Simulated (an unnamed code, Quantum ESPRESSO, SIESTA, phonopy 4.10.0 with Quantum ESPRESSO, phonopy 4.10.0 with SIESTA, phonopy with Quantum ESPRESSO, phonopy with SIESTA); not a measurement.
# GaSb (F-43m): what a setting does to phonons from forces

Which setting is enough for the force constants of GaSb (F-43m)?

Method: DFT LDA, plane waves, GBRV ultrasoft pseudopotentials (first level), in Quantum ESPRESSO 7.5.

The database entry behind the starting cell differs from later determinations by our own check (about 0.4 % long), so it need not match the best structure at ambient conditions.

### 1. The structure

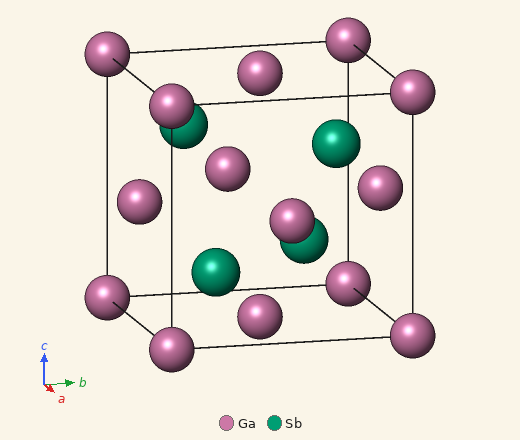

The cell as given, slightly off an axis (gallium pink, antimony teal). This picture shows the conventional cell, with its axes. Some periodic images of atoms are drawn too.

Structure file:

```cif
data_structure
_symmetry_space_group_name_H-M 'F-43m'
_symmetry_Int_Tables_number 216
_cell_length_a 6.1180
_cell_length_b 6.1180
_cell_length_c 6.1180
_cell_angle_alpha 90.000
_cell_angle_beta 90.000
_cell_angle_gamma 90.000
_cell_volume 229.00
loop_
_atom_site_label
_atom_site_type_symbol
_atom_site_symmetry_multiplicity
_atom_site_Wyckoff_symbol
_atom_site_fract_x
_atom_site_fract_y
_atom_site_fract_z
_atom_site_occupancy
Ga1 Ga 4 a 0.00000 0.00000 0.00000 1
Sb1 Sb 4 d 0.25000 0.25000 0.75000 1
```

### 2. A probe with smearing

A cheap run with smearing and empty bands tells whether the crystal has a gap, which sets the smearing width and the k meshes later on.

This step: DFT LDA, scalar-relativistic, plane waves, PAW; PAW set soft_1 (unnamed code).

input.yaml reads:

```yaml
crystal:
  lattice:
    - [0.0, 3.059, 3.059]
    - [3.059, 0.0, 3.059]
    - [3.059, 3.059, 0.0]
  atoms:
    - { symbol: Ga, position: [0.0, 0.0, 0.0] }
    - { symbol: Sb, position: [0.25, 0.25, 0.25] }
kpoints:
  mp_grid: { grid: [6, 6, 6] }
hamiltonian:
  xc: lda
  pseudopotentials: { kind: paw, paw: { folder: soft_1 }, xc_functional: pbe }
scf:
  occupations: { method: gaussian, width: 0.1 }
output:
  forces: true
  stress: true
  eigenvalues: true
```

The run is started by

```sh
$ dft run input.yaml --threads 4 --pin off --max-ram 9216MiB --backend cpu --events-out ev --progress --plain --runs-dir out
```

Numbers of over 12 decimals in the logs are rounded to 6 here.

Log:

```text
Engine: dft, aarch64-unknown-linux-gnu
Pseudopotentials: kind: paw
Pseudopotential: Ga, paw, valence charge 13, recommended cutoff 420 eV (normal), soft_1/Ga.paw
Pseudopotential: Sb, paw, valence charge 15, recommended cutoff 420 eV (normal), soft_1/Sb.paw
Functional definition: SPW92
  exchange = slater_x
  correlation = pw_c
Crystal: 2 atoms, lattice volume = 57.249 Å³
Basis set: ecut = 420 eV, 1139 PW (Γ)
Bands: 18, of which v1, the nominal top of the filled ones, is band 14 counted from 1 (13 counted from 0)
Symmetry: 24 space group operations
Space group: F-43m (ITA 216), of the structure as read, at distance tolerance 3.9e-5 Å
k-points: 16 of 216 (time reversal used)
Non-local potential: Ga, projectors of the file, l = 0: 2, l = 1: 2, l = 2: 3, l = 3: 1
Non-local potential: Sb, projectors of the file, l = 0: 2, l = 1: 2, l = 2: 2, l = 3: 1
[...]
E_ewald      = -2493.919138
  E_core_change = 2.287292  (= ΣΔE_core)
  E_smearing   = -0.000720  (= −TS)
  E_closure    = 0.000000  (closes the sum)
  Σ components = -10043.078404   (vs F -10043.078404, Δ=0.00e0)
--- Forces (eV/Å), atoms counted from 1 ---
  atom   1  Ga     0.00000000     0.00000000     0.00000000
  atom   2  Sb    -0.00000000     0.00000000     0.00000000
  max |Σ_I F_I| component: 2.40e-16 eV/Å
--- Stress (GPa, compression-positive) ---
       -1.642370      -0.000000      -0.000000
        0.000000      -1.642370       0.000000
       -0.000000       0.000000      -1.642370
  P = ⅓ Tr σ = -1.6424 GPa (-16.424 kbar)
--- Band table (eV; the first three rows and the last of 16) ---
  k-point 0: bands = [... 10 lower, -4.0303, 7.3302, 7.5065, 7.5065, 7.5065, 10.2761, 10.2761, 10.2761]
  k-point 1: bands = [... 10 lower, -3.7496, 4.7335, 7.1053, 7.1053, 8.4025, 10.8159, 10.8159, 11.3756]
  k-point 2: bands = [... 10 lower, -3.0024, 2.2828, 6.5638, 6.5638, 7.9791, 11.2660, 11.2660, 13.8238]
  k-point 15: bands = [... 10 lower, -1.5725, 0.7595, 4.3184, 4.4922, 10.0090, 10.2685, 13.5349, 13.5660]
[key lines of the parts left out:]
SCF converged after 7 iterations
Free energy (F): -10043.078404 eV
Fermi energy:    7.537050 eV
```

Elapsed: 0.63 s, on 4 threads of Arm Neoverse V1, shared host; peak memory 0.31 GiB; 1.9 s of CPU time.

Worked out from the results:

* pressure: -1.642 GPa
* volume per atom: 28.62 Å³
* gap on the k-mesh: 0 eV

No gap opens on this mesh, so smearing is kept; the start stands at -1.6 GPa.

### 3. Relaxing the cell, Quantum ESPRESSO LDA

A level has its own equilibrium cell, which is sought here; levels that aren't relaxed below take the first one's cell. Plane waves with GBRV ultrasoft potentials: the basis doesn't move with the atoms and converges with the cutoff.

This step: DFT LDA, plane waves, GBRV ultrasoft pseudopotentials (Quantum ESPRESSO 7.5).

relax.py reads:

```python
import os
import numpy as np
from ase.io import read, write
from ase.calculators.espresso import Espresso, EspressoProfile
from ase.constraints import FixSymmetry
from ase.optimize import BFGS
from ase.filters import FrechetCellFilter

def calculator(label):
    return Espresso(profile=EspressoProfile(command='mpirun -n 4 pw.x -nk 4', pseudo_dir=os.path.abspath('pseudo')), directory=label,
                    pseudopotentials={'Ga': 'Ga.upf', 'Sb': 'Sb.upf'}, kpts=(12, 12, 12),
                    input_data=dict(ecutwfc=61.0, ecutrho=366.0, occupations='smearing', smearing='fd', degauss=0.00735, conv_thr=1e-10,
                                    mixing_beta=0.7, electron_maxstep=200, tprnfor=True, tstress=True))

atoms = read('POSCAR')
atoms.set_constraint(FixSymmetry(atoms, symprec=1e-3))
atoms.calc = calculator('relax')
opt = BFGS(FrechetCellFilter(atoms), trajectory='relax.traj')
if not opt.run(fmax=0.002, steps=80):
    raise RuntimeError('relaxation not converged')
print('cell', atoms.cell.cellpar().round(4), 'volume per atom', round(atoms.get_volume() / len(atoms), 4))
```

POSCAR reads:

```
Ga Sb
 1.0000000000000000
     0.0000000000000000    3.0590000000000002    3.0590000000000002
     3.0590000000000002    0.0000000000000000    3.0590000000000002
     3.0590000000000002    3.0590000000000002    0.0000000000000000
 Ga  Sb 
   1   1
Direct
  0.0000000000000000  0.0000000000000000 -0.0000000000000000
  0.2500000000000001  0.2500000000000001  0.2499999999999999
```

The run is started by

```sh
$ python relax.py
```

Log:

```text
[clock times left out]
Step          Energy          fmax
BFGS:    0    -8157.465532        0.317117
BFGS:    1    -8157.469170        0.256862
BFGS:    2    -8157.475069        0.012882
BFGS:    3    -8157.475138        0.000559
cell [ 4.2768  4.2768  4.2768 60.     60.     60.    ] volume per atom 27.6571
```

Relaxation path:

| step | energy less that of the first step (eV) | volume (Å³) |
| --- | --- | --- |
| 1 | 0.0000 | 57.25 |
| 2 | -0.0036 | 56.86 |
| 3 | -0.0095 | 55.24 |
| 4 | -0.0096 | 55.31 |

| conventional cell, symmetrised | before | after | change |
| --- | --- | --- | --- |
| a (Å) | 6.118 | 6.048 | -1.1 % |
| b (Å) | 6.118 | 6.048 | -1.1 % |
| c (Å) | 6.118 | 6.048 | -1.1 % |
| volume (Å³/atom) | 28.62 | 27.66 | -3.4 % |

The relaxed structure:

```
CELL_PARAMETERS angstrom
0.00000 3.02414 3.02414
3.02414 0.00000 3.02414
3.02414 3.02414 0.00000
ATOMIC_POSITIONS crystal
Ga 0.00000 0.00000 0.00000
Sb 0.25000 0.25000 0.25000
```

Numbers from this step:

```yaml
volume_per_atom: 27.66 Å³
```

The cutoff is raised for this step, since the stress converges more slowly than the forces and a low one would shrink the cell.

### 4. Forces on displaced atoms, Quantum ESPRESSO LDA (own cell)

At the zone centre all cells move alike, so single atoms of the unit cell are moved, by 0.02 Å along the few directions that symmetry leaves unlike. A plane-wave run of another program serves as the yardstick of the series.

forces.py reads:

```python
import os
import numpy as np
from ase.io import read, write
from ase.calculators.espresso import Espresso, EspressoProfile
from glob import glob

def calculator(label):
    return Espresso(profile=EspressoProfile(command='mpirun -n 4 pw.x -nk 4', pseudo_dir=os.path.abspath('pseudo')), directory=label,
                    pseudopotentials={'Ga': 'Ga.upf', 'Sb': 'Sb.upf'}, kpts=(12, 12, 12),
                    input_data=dict(ecutwfc=45.0, ecutrho=270.0, occupations='smearing', smearing='fd', degauss=0.00735, conv_thr=1e-10,
                                    mixing_beta=0.7, electron_maxstep=200, tprnfor=True, tstress=False))

forces = []
for name in sorted(glob('POSCAR-*')):
    atoms = read(name, format='vasp')
    atoms.calc = calculator(name.replace('POSCAR', 'disp'))
    forces.append(atoms.get_forces())
    print(name, 'energy', round(atoms.get_potential_energy(), 6), 'eV  largest force', round(float(abs(forces[-1]).max()), 5), 'eV/A', flush=True)
np.save('forces.npy', np.array(forces))
```

POSCAR reads:

```
Ga Sb
 1.0000000000000000
     0.0000000000000000    3.0241439000000021    3.0241439000000012
     3.0241439000000008    0.0000000000000000    3.0241439000000008
     3.0241439000000008    3.0241439000000012    0.0000000000000000
 Ga  Sb 
   1   1
Direct
  0.0000000000000000  0.0000000000000000 -0.0000000000000000
  0.2500000000000000  0.2500000000000000  0.2500000000000000
```

displace.py reads:

```python
import phonopy
from phonopy.interface.calculator import read_crystal_structure, write_supercells_with_displacements

cell, info = read_crystal_structure('POSCAR', interface_mode='vasp')
ph = phonopy.Phonopy(cell, supercell_matrix=[1, 1, 1], primitive_matrix='P')
ph.generate_displacements(distance=0.02)
write_supercells_with_displacements('vasp', ph.supercell, ph.supercells_with_displacements)
ph.save('phonopy_disp.yaml')
print(len(ph.supercells_with_displacements), 'displaced supercells of', len(ph.supercell), 'atoms')
```

The run is started by

```sh
$ python displace.py
$ python forces.py
```

Log:

```text
POSCAR-001 energy -8157.447508 eV  largest force 0.11673 eV/A
POSCAR-002 energy -8157.447516 eV  largest force 0.11676 eV/A
```

Hardware: 4 MPI ranks.

The largest force component is 0.12 eV/Å. The forces are taken at 45 Ry, well under the cutoff of the relaxation, so they carry a larger basis error.

### 5. Force constants by phonopy, Quantum ESPRESSO LDA (own cell)

Forces over shifts give the constants, symmetry fills in the rest, and the drift of the forces is removed so that the acoustic modes vanish at Γ.

phonons.py reads:

```python
import numpy as np
import phonopy

ph = phonopy.load('phonopy_disp.yaml', produce_fc=False, is_nac=False)
f = np.load('forces.npy')
ph.forces = f - f.mean(axis=1, keepdims=True)
ph.produce_force_constants()
ph.symmetrize_force_constants()
ph.run_qpoints([[0, 0, 0]])
print('THz', np.round(ph.qpoints.frequencies[0], 3))
ph.set_irreps([0, 0, 0], degeneracy_tolerance=0.05)
ph.show_irreps()
```

The run is started by

```sh
$ python phonons.py
```

Log:

```text
THz [-0.    -0.     0.     6.746  6.746  6.746]

-------------------------------
  Irreducible representations
-------------------------------
q-point: [0. 0. 0.]
Point group: -43m
Point group at q-point: -43m

Original rotation matrices:

     1         2         3         4         5         6
 --------  --------  --------  --------  --------  --------
  1  0  0   0  1  0   0  0  1  -1 -1 -1  -1 -1 -1   1  0  0
  0  1  0   0  0  1  -1 -1 -1   1  0  0   0  0  1  -1 -1 -1
  0  0  1  -1 -1 -1   1  0  0   0  1  0   0  1  0   0  0  1

     7         8         9        10        11        12
 --------  --------  --------  --------  --------  --------
  0  1  0   0  0  1  -1 -1 -1   1  0  0   0  1  0   0  0  1
  1  0  0   0  1  0   1  0  0   0  1  0   0  0  1  -1 -1 -1
 -1 -1 -1   1  0  0   0  0  1  -1 -1 -1   1  0  0   0  1  0

    13        14        15        16        17        18
 --------  --------  --------  --------  --------  --------
  1  0  0   0  1  0   0  0  1  -1 -1 -1   0  1  0   0  0  1
 -1 -1 -1   1  0  0   0  1  0   0  0  1  -1 -1 -1   1  0  0
  0  1  0   0  0  1  -1 -1 -1   1  0  0   0  0  1  -1 -1 -1

    19        20        21        22        23        24
 --------  --------  --------  --------  --------  --------
 -1 -1 -1   1  0  0   0  0  1  -1 -1 -1   1  0  0   0  1  0
  0  1  0   0  0  1   1  0  0   0  1  0   0  0  1  -1 -1 -1
  1  0  0   0  1  0   0  1  0   0  0  1  -1 -1 -1   1  0  0

Transformation matrix:

 0.000  0.500  0.500
-0.500 -0.500  0.000
 0.500  0.000  0.500

Rotation matrices after transformation matrix:

     E        S4        C2        S4        C2        sgd
 --------  --------  --------  --------  --------  --------
  1  0  0   0  1  0  -1  0  0   0 -1  0   1  0  0   0  1  0
  0  1  0  -1  0  0   0 -1  0   1  0  0   0 -1  0   1  0  0
  0  0  1   0  0 -1   0  0  1   0  0 -1   0  0 -1   0  0  1

    C2        sgd       C3        sgd       C3        S4
 --------  --------  --------  --------  --------  --------
 -1  0  0   0 -1  0   0  0  1   0  0 -1   0  0  1   0  0 -1
  0  1  0  -1  0  0   1  0  0   0  1  0  -1  0  0   0 -1  0
  0  0 -1   0  0  1   0  1  0  -1  0  0   0 -1  0   1  0  0

    C3        sgd       C3        S4        C3        S4
 --------  --------  --------  --------  --------  --------
  0  0 -1   0  0  1   0  0 -1   0  0  1   0  1  0  -1  0  0
  1  0  0   0  1  0  -1  0  0   0 -1  0   0  0  1   0  0 -1
  0 -1  0   1  0  0   0  1  0  -1  0  0   1  0  0   0  1  0

    C3        sgd       C3        sgd       C3        S4
 --------  --------  --------  --------  --------  --------
  0 -1  0   1  0  0   0 -1  0   1  0  0   0  1  0  -1  0  0
  0  0  1   0  0 -1   0  0 -1   0  0  1   0  0 -1   0  0  1
 -1  0  0   0 -1  0   1  0  0   0  1  0  -1  0  0   0 -1  0

Character table:

  1 (  -0.000): T2
    ( 3,   0.0) ( 1, 180.0) ( 1, 180.0) ( 1, 180.0) ( 1, 180.0) ( 1,   0.0)
    ( 1, 180.0) ( 1,   0.0) ( 0,   0.0) ( 1,   0.0) ( 0,   0.0) ( 1, 180.0)
    ( 0,   0.0) ( 1,   0.0) ( 0,   0.0) ( 1, 180.0) ( 0,   0.0) ( 1, 180.0)
    ( 0,   0.0) ( 1,   0.0) ( 0,   0.0) ( 1,   0.0) ( 0,   0.0) ( 1, 180.0)

  4 (   6.746): T2
    ( 3,   0.0) ( 1, 180.0) ( 1, 180.0) ( 1, 180.0) ( 1, 180.0) ( 1,   0.0)
    ( 1, 180.0) ( 1,   0.0) ( 0,   0.0) ( 1,   0.0) ( 0,   0.0) ( 1, 180.0)
    ( 0,   0.0) ( 1,   0.0) ( 0,   0.0) ( 1, 180.0) ( 0,   0.0) ( 1, 180.0)
    ( 0,   0.0) ( 1,   0.0) ( 0,   0.0) ( 1,   0.0) ( 0,   0.0) ( 1, 180.0)
```

Numbers from this step:

```yaml
highest_optical_zone_centre_mode_no_lo_to_term: 225.0 cm⁻¹
lowest_optical_zone_centre_mode: 225.0 cm⁻¹
```

No LO-TO term; unit eigenvectors of the mass-weighted matrix. Modes at Γ, with each element's share of the kinetic energy:

| mode | frequency (cm⁻¹) | symmetry | Ga % | Sb % |
| --- | --- | --- | --- | --- |
| 1 | 0.0 | T2 | 36 | 64 |
| 2 | 0.0 | T2 | 36 | 64 |
| 3 | 0.0 | T2 | 36 | 64 |
| 4 | 225.0 | T2 | 64 | 36 |
| 5 | 225.0 | T2 | 64 | 36 |
| 6 | 225.0 | T2 | 64 | 36 |

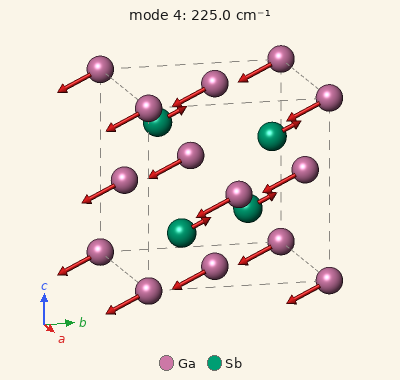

Displacement patterns of mode 4 at Γ; arrows are exaggerated. Some periodic images of atoms are drawn too.

The lowest optical mode at Γ lies at 225 cm⁻¹.

### 6. Displaced cells, cutoff 600 Ry

The cutoff sets the plane-wave basis or, with atomic orbitals, the real-space grid on which the energy ripples as atoms move; second derivatives magnify both errors, so it is scanned. Strictly confined atomic orbitals (TZP) keep the basis small; forces then carry an error of the basis and a ripple from the real-space grid.

This step: DFT LDA, numerical atomic orbitals (TZP), PseudoDojo norm-conserving pseudopotentials converted to PSML (SIESTA 5.4.2).

forces.py reads:

```python
import os
import numpy as np
from ase.io import read, write
from ase.units import Rydberg
from ase.calculators.siesta import Siesta
from ase.calculators.siesta.parameters import Species
from glob import glob

def calculator(label):
    return Siesta(label='siesta', directory=label, command='mpirun -n 4 siesta < PREFIX.fdf > PREFIX.out', xc='PW92', basis_set='TZP',
                  energy_shift=0.002 * Rydberg, mesh_cutoff=600 * Rydberg, spin='non-polarized', pseudo_path=os.path.abspath('pseudo'), symlink_pseudos=True,
                  species=[Species(symbol=e, basis_set='TZP', pseudopotential=e + '.psml') for e in ['Ga', 'Sb']],
                  fdf_arguments={'kgrid.MonkhorstPack': ['12 0 0 0.0', '0 12 0 0.0', '0 0 12 0.0'], 'SCF.DM.Tolerance': 1e-6, 'MaxSCFIterations': 200, 'SCF.MustConverge': True,
                                 'ElectronicTemperature': '0.1 eV', 'SCF.Mixer.Weight': 0.2, 'SCF.Mixer.History': 8, 'Diag.ParallelOverK': True})

forces = []
for name in sorted(glob('POSCAR-*')):
    atoms = read(name, format='vasp')
    atoms.calc = calculator(name.replace('POSCAR', 'disp'))
    forces.append(atoms.get_forces())
    print(name, 'energy', round(atoms.get_potential_energy(), 6), 'eV  largest force', round(float(abs(forces[-1]).max()), 5), 'eV/A', flush=True)
np.save('forces.npy', np.array(forces))
```

POSCAR is that of step 4.

displace.py is that of step 4.

The run is started by

```sh
$ python displace.py
$ python forces.py
```

Log:

```text
POSCAR-001 energy -4546.753945 eV  largest force 0.12534 eV/A
POSCAR-002 energy -4546.75394 eV  largest force 0.12539 eV/A
```

The largest force component is 0.13 eV/Å.

### 7. From forces to phonons, cutoff 600 Ry

phonons.py is that of step 5.

The run is started by

```sh
$ python phonons.py
```

Log:

```text
THz [0.    0.    0.    6.989 6.989 6.989]

-------------------------------
  Irreducible representations
-------------------------------
q-point: [0. 0. 0.]
Point group: -43m
Point group at q-point: -43m

Original rotation matrices:

     1         2         3         4         5         6
 --------  --------  --------  --------  --------  --------
  1  0  0   0  1  0   0  0  1  -1 -1 -1  -1 -1 -1   1  0  0
  0  1  0   0  0  1  -1 -1 -1   1  0  0   0  0  1  -1 -1 -1
  0  0  1  -1 -1 -1   1  0  0   0  1  0   0  1  0   0  0  1

     7         8         9        10        11        12
 --------  --------  --------  --------  --------  --------
[...]
13        14        15        16        17        18
 --------  --------  --------  --------  --------  --------
[...]
19        20        21        22        23        24
[...]
Transformation matrix:

 0.000  0.500  0.500
-0.500 -0.500  0.000
 0.500  0.000  0.500

Rotation matrices after transformation matrix:

     E        S4        C2        S4        C2        sgd
[...]
C2        sgd       C3        sgd       C3        S4
[...]
C3        sgd       C3        S4        C3        S4
 --------  --------  --------  --------  --------  --------
[...]
C3        sgd       C3        sgd       C3        S4
 --------  --------  --------  --------  --------  --------
[...]
0  0  1   0  0 -1   0  0 -1   0  0  1   0  0 -1   0  0  1
 -1  0  0   0 -1  0   1  0  0   0  1  0  -1  0  0   0 -1  0

Character table:

  1 (  -0.000): T2
    ( 3,   0.0) ( 1, 180.0) ( 1, 180.0) ( 1, 180.0) ( 1, 180.0) ( 1,   0.0)
    ( 1, 180.0) ( 1,   0.0) ( 0,   0.0) ( 1,   0.0) ( 0,   0.0) ( 1, 180.0)
    ( 0,   0.0) ( 1,   0.0) ( 0,   0.0) ( 1, 180.0) ( 0,   0.0) ( 1, 180.0)
[...]
4 (   6.989): T2
[...]
( 0,   0.0) ( 1,   0.0) ( 0,   0.0) ( 1, 180.0) ( 0,   0.0) ( 1, 180.0)
    ( 0,   0.0) ( 1,   0.0) ( 0,   0.0) ( 1,   0.0) ( 0,   0.0) ( 1, 180.0)
```

The highest optical mode goes from 225 cm⁻¹ in the first run to 233 cm⁻¹ in the same cell.

### 8. The two compared: Quantum ESPRESSO LDA GBRV ultrasoft 45 (own cell) and SIESTA LDA TZP, grid 600 Ry

Both runs label their modes, so like is set beside like.

Numbers from this step:

```
root-mean-square difference : 8.09 cm⁻¹
largest difference          : 8.09 cm⁻¹
```

Optical modes, paired by symmetry label. Frequencies side by side, by row:

| q (reciprocal lattice) | mode | Quantum ESPRESSO LDA GBRV ultrasoft 45 (own cell) (cm⁻¹) | SIESTA LDA TZP, grid 600 Ry (cm⁻¹) |
| --- | --- | --- | --- |
| 0 0 0 | 4 | 225 | 233.1 |
| 0 0 0 | 5 | 225 | 233.1 |
| 0 0 0 | 6 | 225 | 233.1 |

The largest difference on the solved modes is 8.1 cm⁻¹, 3.6 % of the first level's highest frequency, on a mode that goes from 225 to 233 cm⁻¹.

### 9. Forces on displaced atoms, cutoff 80 Ry

Edit forces.py of step 6 so:

```diff
@@ -10,3 +10,3 @@
     return Siesta(label='siesta', directory=label, command='mpirun -n 4 siesta < PREFIX.fdf > PREFIX.out', xc='PW92', basis_set='TZP',
-                  energy_shift=0.002 * Rydberg, mesh_cutoff=600 * Rydberg, spin='non-polarized', pseudo_path=os.path.abspath('pseudo'), symlink_pseudos=True,
+                  energy_shift=0.002 * Rydberg, mesh_cutoff=80 * Rydberg, spin='non-polarized', pseudo_path=os.path.abspath('pseudo'), symlink_pseudos=True,
                   species=[Species(symbol=e, basis_set='TZP', pseudopotential=e + '.psml') for e in ['Ga', 'Sb']],
```

POSCAR is that of step 6.

displace.py is that of step 6.

The run is started by

```sh
$ python displace.py
$ python forces.py
```

Log:

```text
POSCAR-001 energy -4546.795428 eV  largest force 0.30351 eV/A
POSCAR-002 energy -4546.796837 eV  largest force 0.20671 eV/A
```

The largest force components lie between 0.21 and 0.30 eV/Å. Moving one of two atoms equals moving the other the opposite way, so to first order the two forces should match; they don't, which points to a grid ripple or an electronic state that jumps, and the modes from them can't be trusted. The forces don't sum to zero: up to 0.18 eV/Å is left over, a ripple of the grid that the frequencies inherit.

(Part 1 of 2 ends here.)

[Host names and launcher messages were left out of these logs when they were recorded.]

[Logs are printed without paths, hosts, clocks, repeated set-up lines and the standing remarks that a program may print on its own settings, such as how far it seeks lower states.]

[Hosts, paths, dates, database ids (printed as entryN), source tags and the programs' standing remarks are cut or masked in the printed files.]
